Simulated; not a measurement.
# B₂HF+ (doublet): inputs that go wrong

4 inputs are run for B₂HF+ (doublet) as typed; the log has to tell whether the result can be used and what must change.

The runs use an electronic-structure code, Gaussian basis; the settings change from run to run.

28 further runs of the same task are left out: 12 that didn't finish, 16 set aside as unsound or not needed.

## Step 1: The system

The geometry is a PBE0/def2-TZVP stationary point (not a proven minimum) of the parent state, kept for this charge and spin.

4 atoms, charge 1, spin multiplicity 2.

Atoms are counted from 1 here; the program's logs count them from 0.

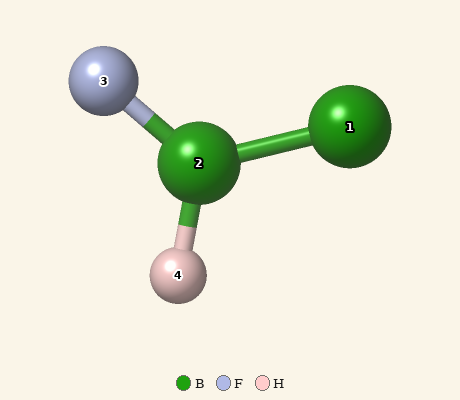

The structure; boron green, fluorine light blue, hydrogen pink; atoms are numbered from 1 in the order of the file.

Geometry (Å):

```xyz
4

B     0.0000   -0.2860    1.6155
B     0.0000    0.4445    0.1548
F     0.0000   -0.1777   -1.0181
H     0.0000    1.6488    0.2021
```

## Step 2: Try 1

Contents of in.yaml:

```yaml
crystal:
  periodic: [false, false, false]
  atoms:
    - {symbol: B, position_ang: [0.000000, -0.285996, 1.615495]}
    - {symbol: B, position_ang: [0.000000, 0.444539, 0.154784]}
    - {symbol: F, position_ang: [0.000000, -0.177695, -1.018097]}
    - {symbol: H, position_ang: [0.000000, 1.648828, 0.202133]}
basis:
  gaussian: {orbitals: cc-pVDZ, fitting: {mean_field: def2-universal-jkfit}}
total_charge: 1
magnetization: {spin_polarized: false, initial_magnetization: 1}
hamiltonian: {xc: r2scan}
correlation: {active_space: {window: {electrons: 3, orbitals: 3}}}
scf: {lower_state_search: light}
```

Launch:

```console
$ dft run in.yaml --threads 1 --pin off --events-out ev --progress --plain --max-ram 2393MiB
```

The program printed:

```text
Error: invalid value for `correlation.active_space`: it starts from restricted Hartree–Fock orbitals; set hamiltonian.xc: hf without magnetization.spin_polarized
```

Wall time 0.06 s (1 thread of Intel Xeon at 2.50GHz, shared host).

**Diagnosis.** The run was refused. An active space is asked on a functional's orbitals. To mend it, start from Hartree-Fock.

## Step 3: Try 2

Contents of in.yaml:

```yaml
crystal:
  periodic: [false, false, false]
  atoms:
    - {symbol: B, position_ang: [0.000000, -0.285996, 1.615495]}
    - {symbol: B, position_ang: [0.000000, 0.444539, 0.154784]}
    - {symbol: F, position_ang: [0.000000, -0.177695, -1.018097]}
    - {symbol: H, position_ang: [0.000000, 1.648828, 0.202133]}
basis:
  gaussian: {orbitals: def2-mTZVP}
total_charge: 1
correlation: {active_space: {window: {electrons: 3, orbitals: 3}}}
magnetization: {spin_polarized: true, initial_magnetization: 1}
```

The command is unchanged.

The program printed:

```text
Error: invalid value for `correlation.active_space`: it starts from restricted Hartree–Fock orbitals; set hamiltonian.xc: hf without magnetization.spin_polarized
```

Run time: 0.06 s. Hardware: 1 thread of Intel Xeon at 2.50GHz, shared host.

What is wrong: The run was refused. An active space is asked on unrestricted orbitals. To mend it, drop spin_polarized: true.

## Step 4: Try 3

Contents of in.yaml:

```yaml
crystal:
  periodic: [false, false, false]
  atoms:
    - {symbol: B, position_ang: [0.000000, -0.285996, 1.615495]}
    - {symbol: B, position_ang: [0.000000, 0.444539, 0.154784]}
    - {symbol: F, position_ang: [0.000000, -0.177695, -1.018097]}
    - {symbol: H, position_ang: [0.000000, 1.648828, 0.202133]}
basis:
  gaussian: {orbitals: 6-31G}
total_charge: 1
magnetization: {spin_polarized: true, initial_magnetization: 2}
correlation: {method: ccsdt_q_b, electrons: outside_noble_gas}
```

Same command.

The program printed:

```text
Error: a molecule whose nuclei and cores have a total charge of 20 cannot have a net charge of 1 together with 2 unpaired electrons
```

Wall time 0.09 s (1 thread of Intel Xeon at 2.50GHz, shared host).

What is wrong: The run was refused. The number of unpaired electrons doesn't fit the electron count. Cure: make charge and initial_magnetization agree.

## Step 5: Try 4

Contents of in.yaml:

```yaml
crystal:
  periodic: [false, false, false]
  atoms:
    - {symbol: B, position_ang: [0.000000, -0.151349, 0.854920]}
    - {symbol: B, position_ang: [0.000000, 0.235250, 0.081912]}
    - {symbol: F, position_ang: [0.000000, -0.094036, -0.538777]}
    - {symbol: H, position_ang: [0.000000, 0.872560, 0.106969]}
basis:
  gaussian: {orbitals: cc-pVDZ, point_charges: [{charge: -0.50, position_ang: [4.103, -0.930, 0.459]}]}
total_charge: 1
magnetization: {spin_polarized: true, initial_magnetization: 1}
correlation: {method: bccd_t, electrons: valence}
output: {forces: true}
```

The command is unchanged.

The program printed:

```text
Functional definition: HF
  name "HF"
  cite "Fock, Z. Phys. 61, 126 (1930) doi:10.1007/BF01340294"
  parent pbe
  exchange = exact_x
  correlation = 0
436 factors; integrals over basis functions are off by at most 3.8e-4 eV
mean field evaluation 1: about -3957.6345 eV, gradient 5.8e1 eV
mean field evaluation 2: about -3958.3206 eV, gradient 5.8e1 eV
mean field evaluation 4: about -3969.9845 eV, gradient 3.9e0 eV
mean field evaluation 8: about -3970.1810 eV, gradient 8.0e-1 eV
mean field evaluation 16: about -3970.8539 eV, gradient 2.6e-1 eV
mean field evaluation 32: about -3970.1623 eV, gradient 3.7e-1 eV
mean field evaluation 64: about -3970.0085 eV, gradient 2.2e0 eV
mean field evaluation 96: about -3970.6576 eV, gradient 1.9e0 eV
mean field evaluation 128: about -3964.9146 eV, gradient 5.7e0 eV
mean field evaluation 160: about -3970.1441 eV, gradient 1.2e0 eV
mean field evaluation 192: about -3970.6935 eV, gradient 4.4e-1 eV
mean field evaluation 224: about -3970.5644 eV, gradient 3.7e-1 eV
mean field evaluation 256: about -3970.7146 eV, gradient 2.2e-1 eV
mean field evaluation 288: about -3970.0431 eV, gradient 7.5e-2 eV
mean field evaluation 320: about -3968.8701 eV, gradient 9.4e-4 eV
mean field evaluation 352: about -3967.4817 eV, gradient 4.4e0 eV
mean field evaluation 384: about -3970.6182 eV, gradient 2.4e-1 eV
mean field evaluation 416: about -3955.6996 eV, gradient 4.2e1 eV
mean field evaluation 448: about -3970.7928 eV, gradient 5.2e-1 eV
mean field evaluation 480: about -3970.6335 eV, gradient 2.5e-1 eV
mean field evaluation 512: about -3967.4646 eV, gradient 2.4e0 eV
mean field evaluation 544: about -3967.3995 eV, gradient 1.2e-2 eV
mean field evaluation 576: about -3970.0438 eV, gradient 3.7e-3 eV
mean field evaluation 608: about -3964.3488 eV, gradient 6.7e-1 eV
mean field evaluation 640: about -3964.0914 eV, gradient 2.0e1 eV
mean field evaluation 672: about -3963.3885 eV, gradient 2.0e1 eV
mean field evaluation 704: about -3966.0161 eV, gradient 1.7e0 eV
mean field evaluation 736: about -3969.7930 eV, gradient 1.1e0 eV
mean field evaluation 768: about -3970.0835 eV, gradient 1.3e-1 eV
mean field evaluation 800: about -3970.0844 eV, gradient 2.2e-1 eV
mean field evaluation 832: about -3970.0862 eV, gradient 2.0e-1 eV
mean field evaluation 864: about -3970.2087 eV, gradient 1.1e0 eV
a density is far from that of the atoms, so the factors are made again for it
464 factors; integrals over basis functions are off by at most 2.6e-4 eV
mean field evaluation 896: about -3970.1811 eV, gradient 8.0e-1 eV
mean field evaluation 928: about -3970.2014 eV, gradient 4.1e-1 eV
mean field evaluation 960: about -3970.4136 eV, gradient 1.1e0 eV
mean field evaluation 992: about -3968.2670 eV, gradient 7.0e0 eV
mean field evaluation 1024: about -3970.6295 eV, gradient 2.1e-1 eV
mean field evaluation 1056: about -3970.6008 eV, gradient 2.3e-1 eV
mean field evaluation 1088: about -3970.7245 eV, gradient 1.1e-2 eV
mean field evaluation 1120: about -3970.6023 eV, gradient 7.3e-3 eV
mean field evaluation 1152: about -3970.7245 eV, gradient 8.1e-4 eV
mean field evaluation 1184: about -3968.8730 eV, gradient 9.4e-2 eV
mean field evaluation 1216: about -3970.5834 eV, gradient 6.5e-1 eV
Error: SIGTERM received: run cancelled behind 1218 evaluations of the mean field
```

It took 79 s on 1 thread of Intel Xeon at 2.50GHz, shared host.

What is wrong: The run was cut at its time limit. The coordinates are scaled by the bohr-ångström factor. The shortest distance is 0.64 Å, against 1.21 Å in the geometry of step 1. Cure: restore the coordinates in ångström.

## Step 6: Summary

| try | level | ended | cause | time |
| --- | --- | --- | --- | --- |
| 1 | CASSCF(3,3)/cc-pVDZ | refused | an active space is asked on a functional's orbitals | 0.06 s |
| 2 | CASSCF(3,3)/def2-mTZVP | refused | an active space is asked on unrestricted orbitals | 0.06 s |
| 3 | CCSDT(Q)/B on UHF/6-31G | refused | the number of unpaired electrons doesn't fit the electron count | 0.09 s |
| 4 | BCCD(T) on UHF/cc-pVDZ | cut at its time limit | the coordinates are scaled by the bohr-ångström factor | 79 s |

3 refused, 1 cut at its time limit.
